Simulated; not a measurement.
# AlBrH₄OSSi: Born-Oppenheimer dynamics

What does AlBrH₄OSSi do in its first 30 fs with a Langevin thermostat, with the temperature set to 300 K?

Method: revPBE/6-31G*; program: unnamed code, Gaussian basis.

## 1. The relaxed structure

The structure was relaxed beforehand with PBE0-D4 in a triple-zeta def2 set.

SMILES `[SiH3][O][Al]([SH])[Br]`, 9 atoms, charge 0, spin multiplicity 1.

Atoms are counted from 1 here; the program's logs count them from 0.

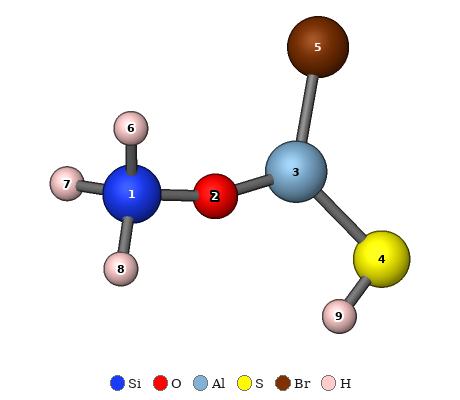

The geometry (silicon blue, oxygen red, aluminium light blue, sulfur yellow, bromine brown, hydrogen pink); atoms are numbered from 1 in the order of the file.

## 2. Dynamics

The input, in.yaml:

```yaml
crystal:
  periodic: [false, false, false]
  atoms:
    - {symbol: Si, position_ang: [1.499060, -0.151693, 0.933844]}
    - {symbol: O, position_ang: [0.120352, -0.020918, 0.073838]}
    - {symbol: Al, position_ang: [-1.206523, 0.570581, -0.747873]}
    - {symbol: S, position_ang: [-2.613414, -0.773227, -1.689534]}
    - {symbol: Br, position_ang: [-1.563454, 2.776234, -0.895982]}
    - {symbol: H, position_ang: [2.516235, 0.804566, 0.424611]}
    - {symbol: H, position_ang: [1.230061, 0.137390, 2.366342]}
    - {symbol: H, position_ang: [2.025135, -1.535214, 0.806542]}
    - {symbol: H, position_ang: [-1.919150, -1.853920, -1.288988]}
basis:
  gaussian: {orbitals: "6-31G*"}
hamiltonian: {xc: {name: revPBE}}
md: {timestep: 1 fs, n_steps: 30, ensemble: nvt_langevin, temperature: 300, initial_velocities: maxwell_boltzmann, friction: 0.01, seed: 828}
```

Command:

```console
$ dft run in.yaml --threads 4 --pin off --events-out ev --progress --plain --max-ram 10444MiB
```

The log of the run:

```text
Functional definition: revPBE
  name "revPBE"
  cite "Zhang & Yang, Phys. Rev. Lett. 80, 890 (1998) doi:10.1103/PhysRevLett.80.890"
  cite "Perdew, Burke & Ernzerhof, Phys. Rev. Lett. 77, 3865 (1996) doi:10.1103/PhysRevLett.77.3865"
  parameter kappa = 1.245
  parameter beta = 0.06672455060314922
  exchange = pbe_x(kappa = kappa, mu = beta*pi^2/3)
  correlation = pbe_c(beta = beta)
1289 factors; their error is unknown
mean field evaluation 1: about -97445.0211 eV, gradient 6.2e1 eV
mean field evaluation 2: about -97394.6307 eV, gradient 1.6e2 eV
mean field evaluation 4: about -97451.8251 eV, gradient 1.3e1 eV
mean field evaluation 8: about -97452.3123 eV, gradient 1.6e-1 eV
mean field evaluation 16: about -97452.2471 eV, gradient 2.1e-4 eV
mean field -97452.24708922 eV, -3581.3040250234 hartree, gradient 2.2e-5 eV, S^2 0.000000; 0 other end points of the search recorded, 0 dependent functions left out
the calculation of the forces begins
reference -97452.24714488 eV, -3581.3040270686 hartree; 45, 45 occupied and 70, 70 virtual orbitals, 1289 factors
md step     0: t =     0.00 fs  T =   266.7 K  F+E_penalty+E_count = -97452.24708922 eV  E_kin = 0.310224 eV  (27 SCF iters)
these checks for a lower state are left out or cut short: starts, cluster_reference, orbital_swaps, neighbouring_geometries, increment
1289 factors; their error is unknown
mean field -97452.25098124 eV, -3581.3041680524 hartree, gradient 8.4e-6 eV, S^2 0.000000; 0 other end points of the search recorded, 0 dependent functions left out
the calculation of the forces begins
reference -97452.25103687 eV, -3581.3041700969 hartree; 45, 45 occupied and 70, 70 virtual orbitals, 1289 factors
md step     1: t =     1.00 fs  T =   273.6 K  F+E_penalty+E_count = -97452.25098124 eV  E_kin = 0.318267 eV  (29 SCF iters)
these checks for a lower state are left out or cut short: starts, cluster_reference, orbital_swaps, neighbouring_geometries, increment
1289 factors; their error is unknown
mean field evaluation 32: about -97452.2253 eV, gradient 8.6e-6 eV
mean field -97452.22528006 eV, -3581.3032235516 hartree, gradient 8.6e-6 eV, S^2 0.000000; 0 other end points of the search recorded, 0 dependent functions left out
the calculation of the forces begins
reference -97452.22533570 eV, -3581.3032255962 hartree; 45, 45 occupied and 70, 70 virtual orbitals, 1289 factors
md step     2: t =     2.00 fs  T =   257.8 K  F+E_penalty+E_count = -97452.22528006 eV  E_kin = 0.299904 eV  (28 SCF iters)
[... from here on, the SCF cycles and remarks between the steps are left out ...]
md step     3: t =     3.00 fs  T =   219.8 K  F+E_penalty+E_count = -97452.19711614 eV  E_kin = 0.255693 eV  (30 SCF iters)
md step     4: t =     4.00 fs  T =   224.4 K  F+E_penalty+E_count = -97452.18885172 eV  E_kin = 0.261055 eV  (30 SCF iters)
md step     5: t =     5.00 fs  T =   230.6 K  F+E_penalty+E_count = -97452.20664045 eV  E_kin = 0.268305 eV  (30 SCF iters)
md step     6: t =     6.00 fs  T =   270.3 K  F+E_penalty+E_count = -97452.24654769 eV  E_kin = 0.314484 eV  (30 SCF iters)
md step     7: t =     7.00 fs  T =   277.1 K  F+E_penalty+E_count = -97452.28149642 eV  E_kin = 0.322354 eV  (28 SCF iters)
md step     8: t =     8.00 fs  T =   258.0 K  F+E_penalty+E_count = -97452.28144691 eV  E_kin = 0.300197 eV  (29 SCF iters)
md step     9: t =     9.00 fs  T =   229.3 K  F+E_penalty+E_count = -97452.24506018 eV  E_kin = 0.266801 eV  (29 SCF iters)
md step    10: t =    10.00 fs  T =   202.3 K  F+E_penalty+E_count = -97452.20701265 eV  E_kin = 0.235343 eV  (30 SCF iters)
md step    11: t =    11.00 fs  T =   221.0 K  F+E_penalty+E_count = -97452.21237711 eV  E_kin = 0.257070 eV  (29 SCF iters)
md step    12: t =    12.00 fs  T =   255.4 K  F+E_penalty+E_count = -97452.25683961 eV  E_kin = 0.297127 eV  (29 SCF iters)
md step    13: t =    13.00 fs  T =   291.6 K  F+E_penalty+E_count = -97452.29067684 eV  E_kin = 0.339254 eV  (29 SCF iters)
md step    14: t =    14.00 fs  T =   287.4 K  F+E_penalty+E_count = -97452.28272516 eV  E_kin = 0.334358 eV  (29 SCF iters)
md step    15: t =    15.00 fs  T =   260.7 K  F+E_penalty+E_count = -97452.24651435 eV  E_kin = 0.303262 eV  (29 SCF iters)
md step    16: t =    16.00 fs  T =   239.7 K  F+E_penalty+E_count = -97452.21020856 eV  E_kin = 0.278886 eV  (29 SCF iters)
md step    17: t =    17.00 fs  T =   238.6 K  F+E_penalty+E_count = -97452.19649985 eV  E_kin = 0.277545 eV  (29 SCF iters)
md step    18: t =    18.00 fs  T =   266.4 K  F+E_penalty+E_count = -97452.21149638 eV  E_kin = 0.309879 eV  (28 SCF iters)
md step    19: t =    19.00 fs  T =   294.1 K  F+E_penalty+E_count = -97452.24462428 eV  E_kin = 0.342154 eV  (29 SCF iters)
md step    20: t =    20.00 fs  T =   319.8 K  F+E_penalty+E_count = -97452.26449245 eV  E_kin = 0.372068 eV  (28 SCF iters)
md step    21: t =    21.00 fs  T =   305.5 K  F+E_penalty+E_count = -97452.24389427 eV  E_kin = 0.355358 eV  (28 SCF iters)
md step    22: t =    22.00 fs  T =   264.8 K  F+E_penalty+E_count = -97452.19191152 eV  E_kin = 0.308033 eV  (28 SCF iters)
md step    23: t =    23.00 fs  T =   242.1 K  F+E_penalty+E_count = -97452.15343165 eV  E_kin = 0.281587 eV  (29 SCF iters)
md step    24: t =    24.00 fs  T =   262.7 K  F+E_penalty+E_count = -97452.16297381 eV  E_kin = 0.305554 eV  (28 SCF iters)
md step    25: t =    25.00 fs  T =   279.2 K  F+E_penalty+E_count = -97452.19418631 eV  E_kin = 0.324813 eV  (28 SCF iters)
md step    26: t =    26.00 fs  T =   291.7 K  F+E_penalty+E_count = -97452.20451308 eV  E_kin = 0.339296 eV  (28 SCF iters)
md step    27: t =    27.00 fs  T =   295.2 K  F+E_penalty+E_count = -97452.18050171 eV  E_kin = 0.343368 eV  (28 SCF iters)
md step    28: t =    28.00 fs  T =   218.6 K  F+E_penalty+E_count = -97452.13630136 eV  E_kin = 0.254349 eV  (29 SCF iters)
md step    29: t =    29.00 fs  T =   212.1 K  F+E_penalty+E_count = -97452.10085755 eV  E_kin = 0.246802 eV  (29 SCF iters)
these checks for a lower state are left out or cut short: starts, cluster_reference, orbital_swaps, neighbouring_geometries, increment
1289 factors; their error is unknown
mean field -97452.08860748 eV, -3581.2982009266 hartree, gradient 2.6e-5 eV, S^2 0.000000; 0 other end points of the search recorded, 0 dependent functions left out
the calculation of the forces begins
reference -97452.08866490 eV, -3581.2982030368 hartree; 45, 45 occupied and 70, 70 virtual orbitals, 1289 factors
1289 factors; their error is unknown
mean field evaluation 256: about -97452.1540 eV, gradient 2.9e-1 eV
mean field -97452.08860748 eV, -3581.2982009266 hartree, gradient 2.5e-5 eV, S^2 0.000000; 1 other end points of the search recorded, 0 dependent functions left out
the calculation of the forces begins
reference -97452.08866490 eV, -3581.2982030368 hartree; 45, 45 occupied and 70, 70 virtual orbitals, 1289 factors
md step    30: t =    30.00 fs  T =   199.8 K  F+E_penalty+E_count = -97452.08860748 eV  E_kin = 0.232379 eV  (28 SCF iters)
Total energy: -97452.08866490 eV, -3581.2982030368 hartree
Atom 0 at     1.626686    -0.277343     1.029666 Å, force    -1.842127     0.293702    -0.080183 eV/Å
Atom 1 at     0.211470    -0.042858     0.085931 Å, force     0.334357     0.186913     0.109726 eV/Å
Atom 2 at    -1.186683     0.577761    -0.733175 Å, force     0.054374    -0.068181    -0.168062 eV/Å
Atom 3 at    -2.625172    -0.858198    -1.772118 Å, force     1.248871    -0.596744     1.301170 eV/Å
Atom 4 at    -1.571768     2.880810    -0.909755 Å, force     0.109199    -0.759260     0.057803 eV/Å
Atom 5 at     2.852757     0.239752     0.417891 Å, force     0.468296     0.288039    -0.414192 eV/Å
Atom 6 at     1.413847     0.417156     2.358560 Å, force     0.128781    -0.175954    -0.144600 eV/Å
Atom 7 at     1.744322    -1.743161     1.193879 Å, force     0.150244    -0.341085     0.164454 eV/Å
Atom 8 at    -2.026203    -1.971412    -1.076480 Å, force    -0.651996     1.172570    -0.826116 eV/Å
Dipole moment:     0.325097    -0.298124     0.242503 e Å
```

Run time: 22 s. Hardware: 4 threads of Intel Xeon 6975P-C, shared host.

## 3. The trajectory

Every 2 steps, with energies from the start:

```
time (fs)  T (K)  potential (meV)  S4–H9 (Å)
      0.0    267              0.0      1.345
      2.0    258             21.8      1.421
      4.0    224             58.2      1.453
      6.0    270              0.5      1.419
      8.0    258            -34.4      1.340
     10.0    202             40.1      1.285
     12.0    255             -9.8      1.308
     14.0    287            -35.6      1.385
     16.0    240             36.9      1.441
     18.0    266             35.6      1.438
     20.0    320            -17.4      1.370
     22.0    265             55.2      1.297
     24.0    263             84.1      1.295
     26.0    292             42.6      1.362
     28.0    219            110.8      1.432
     30.0    200            158.5      1.443
```

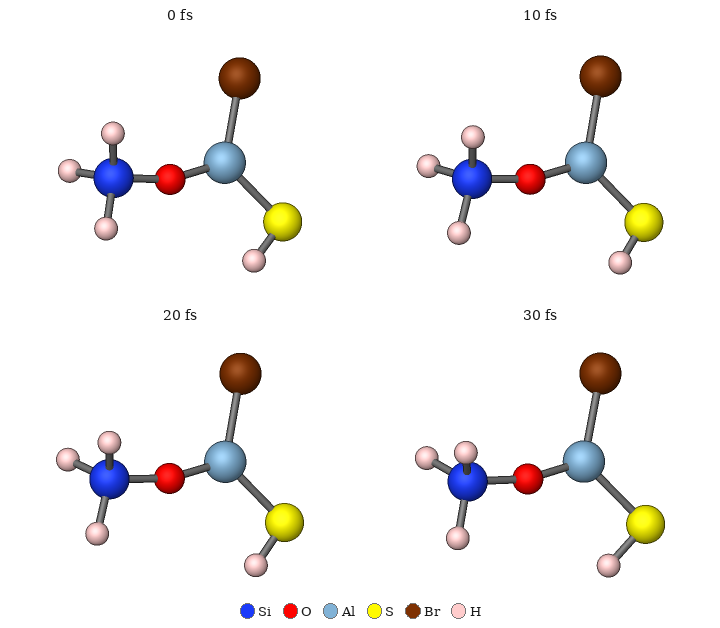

Four frames; sticks are those of the first frame.

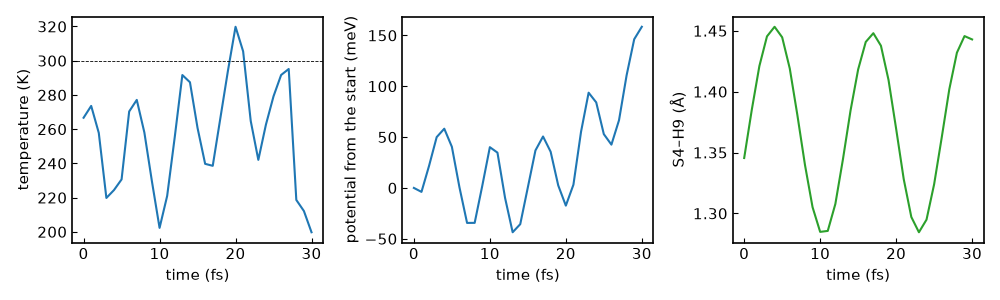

Temperature (the set value dashed), potential energy and the bond that swings most.

Positions (Å) and forces (eV/Å) at 30.0 fs:

```xyz
9

Si    1.627   -0.277    1.030   -1.842    0.294   -0.080
O     0.211   -0.043    0.086    0.334    0.187    0.110
Al   -1.187    0.578   -0.733    0.054   -0.068   -0.168
S    -2.625   -0.858   -1.772    1.249   -0.597    1.301
Br   -1.572    2.881   -0.910    0.109   -0.759    0.058
H     2.853    0.240    0.418    0.468    0.288   -0.414
H     1.414    0.417    2.359    0.129   -0.176   -0.145
H     1.744   -1.743    1.194    0.150   -0.341    0.164
H    -2.026   -1.971   -1.076   -0.652    1.173   -0.826
```

## 4. What came out

```
                         quantity                          value
                           length             30 steps of 1.0 fs
temperature, first and last frame                     267, 200 K
         temperature, second half  mean 262 K, from 200 to 320 K
           swing of the potential                        202 meV
                   range of S4–H9               1.285 to 1.453 Å
```

In words: The temperature starts at 267 K and ranges from 200 to 320 K; in so small a system it swings widely. The first value differs from the one set because the log counts other degrees of freedom than the draw of velocities did. S4–H9 swings most, by 0.17 Å; no bond breaks. A run of 30 fs gives no averages.
